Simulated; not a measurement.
# The complex V_N-Pt_Ga in GaN (F-43m) at charge +3, part 2 of 2

One charge state (+3) of a complex in GaN (F-43m), run in a cell of 54 host atoms with 1 site emptied and Pt put on another atom's site.

Plane-wave PAW DFT, r2SCAN; relaxation and single points of a defect supercell at fixed charge in a uniform background.

So far: Starting point; Relaxation, r2SCAN.

## (2) Relaxation, r2SCAN (continued)

Level of this step: plane-wave PAW DFT, r2SCAN; relaxation of all atoms of a defect supercell at fixed charge in a uniform background; PAW set soft_1.

Step by step:

| step | energy less that of the first step (eV) | largest force component (eV/Å) |
| --- | --- | --- |
| 1 | 0.0000 | 1.8076 |
| 2 | -1.4559 | 1.0089 |
| 3 | -1.8282 | 0.5536 |
| 4 | -1.9895 | 0.4165 |
| 5 | -1.9723 | 0.3752 |
| 6 | -2.0392 | 0.1100 |
| 7 | -2.0434 | 0.0646 |
| 8 | -2.0447 | 0.0314 |
| 9 | -2.0451 | 0.0203 |
| 10 | -2.0453 | 0.0143 |

Relaxation step 5 was tried and not accepted.

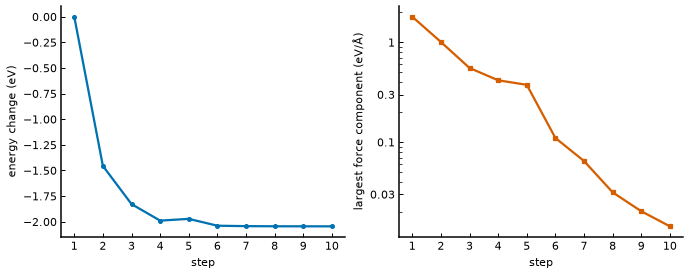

Energy and largest force along the relaxation.

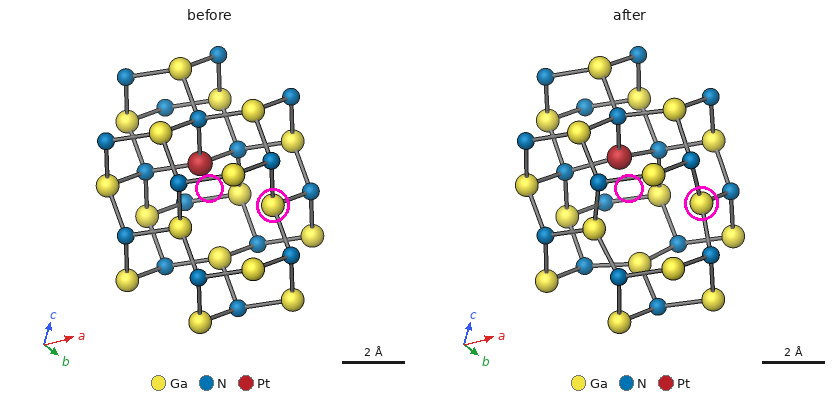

Before and after: the atoms that start within 5 Å of the centre. Ga44, which moves most, is ringed if it is among them. A ring with no atom in it marks the empty centre.

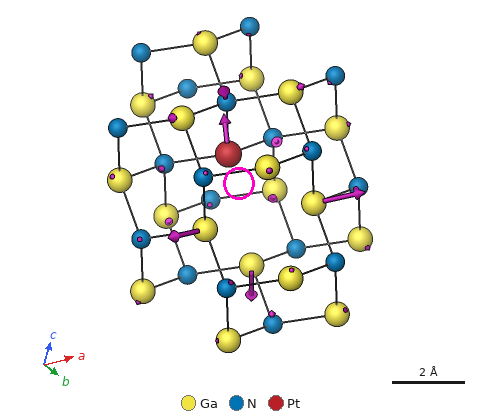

Displacements in the relaxation from the typed sites near the centre, exaggerated, the mean shift taken out; the longest in the cell stands for 0.30 Å. A ring marks the centre wherever it is empty.

The atoms that moved most (Å, from the sites as typed, ahead of the random displacement, the mean shift of all atoms taken out):

| atom | dx | dy | dz | length |
| --- | --- | --- | --- | --- |
| Ga44 | -0.167 | 0.191 | 0.166 | 0.303 |
| Ga27 | -0.161 | -0.158 | -0.191 | 0.295 |
| Ga32 | 0.190 | -0.151 | 0.153 | 0.287 |
| Pt28 | 0.055 | 0.157 | -0.112 | 0.201 |
| N24 | -0.107 | 0.049 | -0.088 | 0.147 |
| N29 | 0.078 | -0.005 | 0.059 | 0.098 |
| Ga23 | -0.046 | -0.029 | -0.056 | 0.078 |
| Ga34 | 0.056 | -0.038 | 0.029 | 0.073 |

The largest force component ends at 0.0143 eV/Å, within the tolerance of 0.02 eV/Å. The energy fell by 2.05 eV, counted from the randomly displaced start.

The atoms nearest to the centre after the run:

| atom | distance (Å) |
| --- | --- |
| Pt28 | 1.165 |
| N12 | 2.470 |
| N29 | 2.521 |
| N24 | 2.573 |
| Ga32 | 2.706 |
| Ga27 | 2.712 |
| Ga44 | 2.730 |
| N10 | 3.315 |
| N45 | 3.327 |
| N16 | 3.327 |
| N39 | 3.335 |
| N22 | 3.339 |
| Ga11 | 3.340 |
| N33 | 3.342 |
| Ga17 | 3.359 |
| Ga46 | 3.361 |

## (3) Single point on the relaxed structure

This run also reports how far each state near the gap is spread, and the spin density at the nuclei.

qp3_M1.point/input.yaml

```yaml
crystal:
  checkpoint: "../qp3_M1.relax.run"
  host: checkpoint
total_charge: 3
basis:
  ecutwfc: 500
  xc_grid: 2
hamiltonian:
  xc: r2scan
  pseudopotentials: { kind: paw, paw: { folder: soft_1 } }
kpoints:
  mp_grid: { grid: [2, 2, 2], shift: [0.5, 0.5, 0.5] }
magnetization:
  spin_polarized: true
  initial_magnetization: 1
  spin_locking: { lock_magnetization: hard }
scf:
  occupations: { method: fixed }
  max_iter: 80
output:
  forces: true
  eigenvalues: true
  charged_corrections:
    epsilon: 6.0
    static_epsilon: 10.56
    defect_position: [0.375, 0.375, 0.541667]
  eigenstates: { localisation: true }
  populations: true
  efg: {}
  band_densities: [{ bands: [v1, v1] }, { bands: [c1, c1] }]
  write_density: true
  write_potential: true
  volumetric_format: npy
checkpoint:
  read: "../qp3_M1.relax.run"
  write: "../qp3_M1.point.run"
  compress: false
  write_wavefunctions: false
  write_every: 100000
```

Started as:

```sh
$ dft run input.yaml --threads 4 --pin off --max-ram 15073MiB --backend cpu --events-out ev --progress --plain --runs-dir out
```

Numbers of over 12 decimals in the logs are rounded to 6 here.

The log of the run:

```text
[...]
crystal.checkpoint: the structure is that of <dir>, a `relax` run, at its step 10: its result, under r2scan at a charge of 3 e; 53 atoms read, 0 with a starting moment; crystal.structure_sha256 for this input is
Pt: output.efg is read without spin–orbit coupling, which moves field gradients at and beside such atoms by some per cent and up to a factor of two; PAW files take it under magnetization.noncollinear and magnetization.spin_orbit
[...]
Crystal: 53 atoms, lattice volume = 614.353 Å³
Basis set: ecut = 500 eV, 15593 PW (Γ), exchange–correlation on 144×144×144 points (8 copies of the dense FFT grid, shifted against one another)
Bands: 295, of which v1, the nominal top of the filled ones, is band 242 counted from 1 (241 counted from 0)
Symmetry: 1 space group operations
[...]
k-points: 4 of 8 (time reversal used)
[...]
Stability of the state it starts from, as read at its close in the collinear treatment: not read, because the mixer in use, unlike msr1, does not test its closes by its own steps (another_mixer); its run was given moments
Starting moments: Σ|m| = 1 μB on 53 of 53 sites; this step starts from the density that it was given
[...]
SCF iter   1: F=—  HF=-121150.085648 eV  |F-HF|=—  |Δ(HF+E_count)|=         —  Δρ=6.32e-7 (↑6.32e-7 ↓5.94e-7)  dr2=5.81e-9  dr2_τ=5.83e-11  dr2_m=5.60e-11  M=1.000 μB ∫|m|=1.112 μB  β_m=1.20  ethr=3.81e-12  ⟨swp⟩=3.5  Hψ=5835  notcnv=0
[...]
SCF iter   2: F=-121150.085648 eV  HF=-121150.085648 eV  |F-HF|=3.27e-9  |Δ(HF+E_count)|=   2.74e-9  Δρ=4.80e-7 (↑4.80e-7 ↓4.63e-7)  dr2=3.74e-9  dr2_τ=3.12e-11  dr2_m=6.87e-12  M=1.000 μB ∫|m|=1.112 μB  ethr=1.20e-12  ⟨swp⟩=5.0  Hψ=10120  notcnv=0
SCF 1 converged in 2 iterations: F = -121150.085648 eV  dr2 = 3.74e-9
[...]
this state was not tested for a lower state beside it, because the mixer in use, unlike msr1, does not test its closes by its own steps (another_mixer; see scf.mixing.algorithm and scf.lower_state_search)
SCF converged after 2 iterations
Magnetization: 1.0000 μB (242.0000 up, 241.0000 down)
Absolute magnetization: 1.1176 μB (∫|ρ↑−ρ↓|, with the PAW one-centre terms)
[...]
Per-site moments (μB) at R_I (Å): [(5.354169794850131e-5, 0.800598), (-0.000450887, 0.798765), (-7.205302458160047e-6, 0.798765), [... 50 left out ...]
Free energy (F): -121150.085648 eV
[...]
Internal energy: -121150.085648 eV  (E = F + TS)
E sigma→0 (E₀):  -121150.085648 eV
Fermi energy:    10.247471 (↑ 10.247471, ↓ 9.462696) eV
[...]
--- Forces (eV/Å), atoms counted from 1 ---
  atom   1  Ga    -0.00200280    -0.00311050     0.00690936
  atom   2  N      0.00047493     0.00121414    -0.00009480
  [... 7 atoms left out ...]
  atom  10  N     -0.00022818     0.00106027    -0.00203929
  [... 1 atom left out ...]
  atom  12  N     -0.00872793     0.00135128    -0.00572831
  [... 3 atoms left out ...]
  atom  16  N     -0.00172686     0.00181884     0.00133121
  [... 7 atoms left out ...]
  atom  24  N     -0.00387262     0.00343834    -0.00831023
  [... 2 atoms left out ...]
  atom  27  Ga    -0.00362455    -0.00088101    -0.00300610
  atom  28  Pt     0.00968800    -0.01433660     0.01270132
  atom  29  N     -0.00153277     0.00367333     0.00273676
  [... 2 atoms left out ...]
  atom  32  Ga     0.00432626    -0.00171287    -0.00447610
  [... 11 atoms left out ...]
  atom  44  Ga    -0.00382573    -0.00062530     0.00412148
  atom  45  N      0.00098931     0.00163789    -0.00137291
  [... 8 atoms left out ...]
  max |Σ_I F_I| component: 2.14e-3 eV/Å
--- PAW observables at the nuclei: V_zz in 10²¹ V/m², potentials from the cell's mean, atoms counted from 1 ---
  [... 18 lines on atoms farther from the defect left out ...]
  atom  10  N  V_zz =    -1.336770   η = 0.9403   by run symmetry: allowed
            electrostatic potential = -517.751576 V   contact ρ = 1412.511610 e/Å³   contact ρ_s (e/Å³): all electrons -0.004375, valence -0.004604
  [... 2 lines on atoms farther from the defect left out ...]
  atom  12  N  V_zz =    +6.677985   η = 0.1751   by run symmetry: allowed
[...]
atom  16  N  V_zz =    +1.252945   η = 0.9601   by run symmetry: allowed
[...]
atom  24  N  V_zz =    -2.794390   η = 0.8084   by run symmetry: allowed
[...]
atom  27  Ga V_zz =   +26.349601   η = 0.0331   by run symmetry: allowed
[...]
atom  28  Pt V_zz =   +31.028726   η = 0.6174   by run symmetry: allowed
[...]
atom  29  N  V_zz =    +4.898966   η = 0.3543   by run symmetry: allowed
[...]
atom  32  Ga V_zz =   +26.208152   η = 0.0263   by run symmetry: allowed
[...]
atom  44  Ga V_zz =   +26.446202   η = 0.0311   by run symmetry: allowed
[...]
atom  45  N  V_zz =    +1.384751   η = 0.9856   by run symmetry: allowed
[...]
--- Charged-cell corrections in eV (Makov–Payne, q = +3.000 e, ε = 6.000 of the electrons, 10.560 with the ions) ---
[...]
E_corr1          = +3.669272  (monopole, q²α_M/2εL)
  F Makov-Payne    = n/a  (the rows are of the electrons' constant alone; dft place-levels tells what screens the charge)
[...]
--- Band table (eV; the first three rows and the last of 8) ---
[...]
[... further k-points left out ...]
--- Löwdin populations: 53 sites ---
  site symbol       q [e]    m [muB]
     0     Ga     12.1207    -0.0000
     1      N      5.7788    -0.0005
  [... 7 atoms left out ...]
     9      N      5.7679    -0.0004
  [... 1 atom left out ...]
    11      N      5.6557     0.0736
  [... 3 atoms left out ...]
    15      N      5.7685     0.0012
  [... 7 atoms left out ...]
    23      N      5.7308     0.2205
  [... 2 atoms left out ...]
    26     Ga     12.1186     0.0050
    27     Pt     17.0119     0.4199
    28      N      5.6925     0.1553
  [... 2 atoms left out ...]
    31     Ga     12.1205     0.0101
  [... 11 atoms left out ...]
    43     Ga     12.1182     0.0016
    44      N      5.7673    -0.0008
  [... 8 atoms left out ...]
  spilling = 0.001706 (of n_electrons = 483.000000)
--- Band densities, each state counted as filled ---
  window                                       electrons  max residual (eV)  cut levels
  bands: [v1, v1]                    1.000000 + 1.000000             1.5e-5           0
  bands: [c1, c1]                    1.000000 + 1.000000             1.6e-5           0
```

Elapsed: 2.1 min, on 4 threads of Arm Neoverse V2, shared host; peak memory 4.8 GiB.

From eigenstates.tsv, first k-point; energies on the run's zero. The participation number counts the atoms that a state is spread over, of 53; bands count from 0.

| spin | band | energy (eV) | occupation | participation | largest share on | share |
| --- | --- | --- | --- | --- | --- | --- |
| down | 235 | 8.900 | 1.00 | 27.8 | N8 | 0.08 |
| down | 236 | 8.934 | 1.00 | 27.3 | N51 | 0.08 |
| down | 237 | 9.098 | 1.00 | 14.7 | Pt28 | 0.19 |
| down | 238 | 9.205 | 1.00 | 10.2 | Pt28 | 0.25 |
| down | 239 | 9.407 | 1.00 | 26.0 | N37 | 0.07 |
| down | 240 | 9.463 | 1.00 | 28.7 | N14 | 0.06 |
| down | 241 | 10.825 | 0.00 | 9.4 | Pt28 | 0.26 |
| down | 242 | 11.052 | 0.00 | 7.6 | Pt28 | 0.30 |
| down | 243 | 11.158 | 0.00 | 5.2 | Pt28 | 0.38 |
| down | 244 | 12.616 | 0.00 | 47.8 | Ga27 | 0.05 |
| down | 245 | 13.652 | 0.00 | 16.1 | Ga27 | 0.19 |
| up | 236 | 8.903 | 1.00 | 25.9 | N51 | 0.07 |
| up | 237 | 9.030 | 1.00 | 21.1 | Pt28 | 0.14 |
| up | 238 | 9.102 | 1.00 | 14.2 | Pt28 | 0.19 |
| up | 239 | 9.383 | 1.00 | 24.9 | N37 | 0.08 |
| up | 240 | 9.451 | 1.00 | 27.9 | N14 | 0.06 |
| up | 241 | 10.220 | 1.00 | 5.3 | Pt28 | 0.36 |
| up | 242 | 10.765 | 0.00 | 8.0 | Pt28 | 0.29 |
| up | 243 | 10.956 | 0.00 | 10.5 | Pt28 | 0.23 |
| up | 244 | 12.600 | 0.00 | 47.7 | Ga27 | 0.05 |
| up | 245 | 13.612 | 0.00 | 15.3 | Ga27 | 0.20 |
| up | 246 | 13.920 | 0.00 | 11.5 | Ga44 | 0.19 |

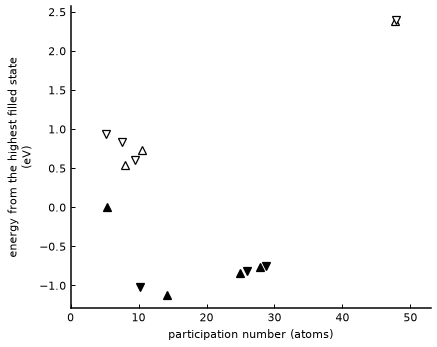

States next to the filling edge at the first k-point: energy against spread. Filled marks are occupied, open marks empty; triangles up and down are the spins.

Under r2SCAN at the first k-point of a 2×2×2 shifted mesh, the highest filled state is spin up, spread over 5 of 53 atoms, and the lowest empty one, 0.55 eV above it, is spin up, spread over 8 of 53 atoms.

Löwdin populations of the atoms near the centre, and their excess over far atoms of the same element, which can also hold differences between inequivalent host sites (the log counts sites from 0):

| atom | distance from the centre (Å) | electrons | excess |
| --- | --- | --- | --- |
| Pt28 | 1.17 | 17.012 | - |
| N12 | 2.47 | 5.656 | -0.122 |
| N29 | 2.52 | 5.693 | -0.085 |
| N24 | 2.57 | 5.731 | -0.046 |
| Ga32 | 2.71 | 12.121 | 0.001 |
| Ga27 | 2.71 | 12.119 | -0.001 |
| Ga44 | 2.73 | 12.118 | -0.001 |
| N10 | 3.31 | 5.768 | -0.009 |

The largest moments in the atoms' spheres: Pt28 0.30, N24 0.13, N29 0.11, N12 0.06, N35 0.03, N53 0.01 μB.

Contact couplings A = (2/3) μ0 ge μB gN μN ρs / (2S h), for each element's most abundant magnetic isotope:

| atom | isotope | distance from the centre (Å) | contact spin density (e/Å³) | A (MHz) |
| --- | --- | --- | --- | --- |
| Pt28 | 195Pt | 1.17 | -5.47 | -790.6 |
| Ga17 | 69Ga | 3.36 | 0.446 | 71.2 |
| Ga34 | 69Ga | 3.39 | 0.284 | 45.2 |
| Ga11 | 69Ga | 3.34 | 0.263 | 41.9 |
| Ga19 | 69Ga | 4.04 | -0.165 | -26.4 |
| N24 | 14N | 2.57 | 0.452 | 21.6 |
| Ga25 | 69Ga | 4.03 | -0.123 | -19.6 |
| N29 | 14N | 2.52 | 0.337 | 16.1 |
| N35 | 14N | 5.13 | 0.220 | 10.5 |
| Ga46 | 69Ga | 3.36 | 0.0561 | 8.9 |

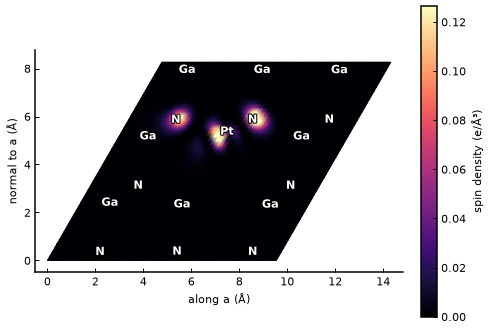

Spin density in the ac plane at fractional y = 0.375, through the centre, with atoms of Ga and N and Pt within 0.45 Å of it.

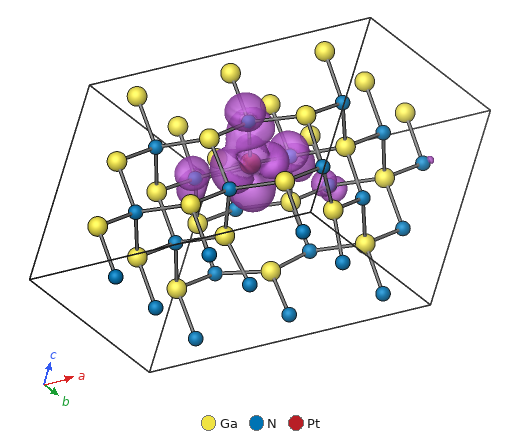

Surface of spin density = 0.018 e/Å³, which holds about 70 % of the integral of its size.

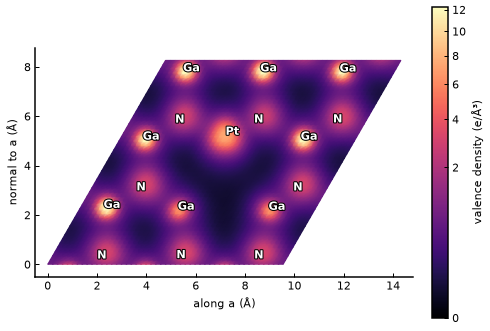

Valence density in the ac plane at fractional y = 0.375, through the centre, with atoms of Ga and N and Pt within 0.45 Å of it. It is the smooth field of the valence electrons, not physical close to the nuclei. The colour scale is stretched toward low values.

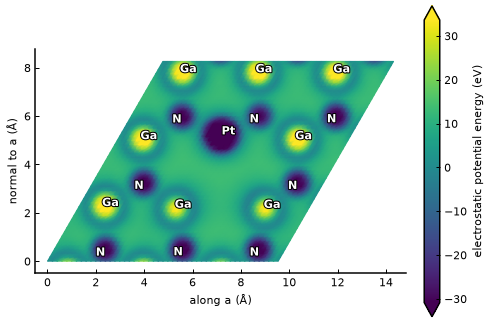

Electrostatic potential energy in the ac plane at fractional y = 0.375, through the centre, with atoms of Ga and N and Pt within 0.45 Å of it. With pseudopotentials it is smooth inside the atoms' cores, unlike the true potential.

From the caveats of place-levels on the r2SCAN run of this state at a 2×2×2 shifted mesh, each cut to its opening words:

- charge +3 (1 μB): it parts from the run at its places by a charge that spreads by about 1.6 Å along one vector (1.3 Å or more is wide), by the spins about the atoms, where the [...]
- charge +3 (1 μB): its alignment with the host at atomic sites is doubtful: the mean over the far sites moves by -0.0671 eV from their farther parts to their nearer, more than [...]
- charge +3 (1 μB): flagged: stability check not made

## (4) Outcome

```
charge                                                                 : +3
total moment                                                           : 1.00 μB, locked in the input
energy gained in the first finished relaxation of this state as set up : 2.05 eV, from the randomly displaced start
largest displacement from the ideal sites                              : 0.30 Å
atoms nearest to the centre                                            : Pt 1.17, N 2.47, N 2.52, N 2.57, Ga 2.71, Ga 2.71, Ga 2.73 Å
highest filled state at the first k-point                              : spin up, spread over 5 of 53 atoms
lowest empty state at the first k-point                                : 0.55 eV above it, spin up, spread over 8 of 53 atoms
largest moment in an atom's sphere                                     : 0.30 μB on Pt28
largest contact hyperfine coupling                                     : -791 MHz (195Pt, Pt28)
```

What this shows: At charge +3 the cell relaxes by 2.05 eV from its start (a figure that depends in part on that start) in its first finished relaxation; after the last one (r2SCAN) atoms stand up to 0.30 Å from the ideal sites; at the first k-point the highest filled state is spread over 5 of 53 atoms and the lowest empty one lies 0.55 eV above it. place-levels (r2SCAN) holds charge +3 at 1 μB, and puts (+3/+2) at -0.15 eV above the valence top, with a gap of 2.17 eV. The energy fell by 2.045 eV from the randomly displaced start; against the sites as typed, Ga44 ends farthest off, by 0.30 Å, once the mean shift is taken out. Against a neutral run at the same places, place-levels reads the difference in charge as wide (1.57 Å where it is widest against the cell, wide from 1.35 Å); the carrier so read can be that of either run. Keep in mind: r2SCAN makes the gap too small and tends to spread out bound carriers; spin–orbit coupling, which can matter with heavy atoms, is left out.

[Logs are printed without paths, hosts, clocks, repeated set-up lines and the standing remarks that a program may print on its own settings, such as how far it seeks lower states.]

[Hosts, paths, dates, database ids (printed as entryN), source tags and the programs' standing remarks are cut or masked in the printed files.]

[A defect's name tells the site on which it was built; relaxed atoms can leave that site.]

[For some hosts the program warned that the k-mesh of the response run may be too coarse for force constants and the static dielectric constant; such warnings are not shown here.]
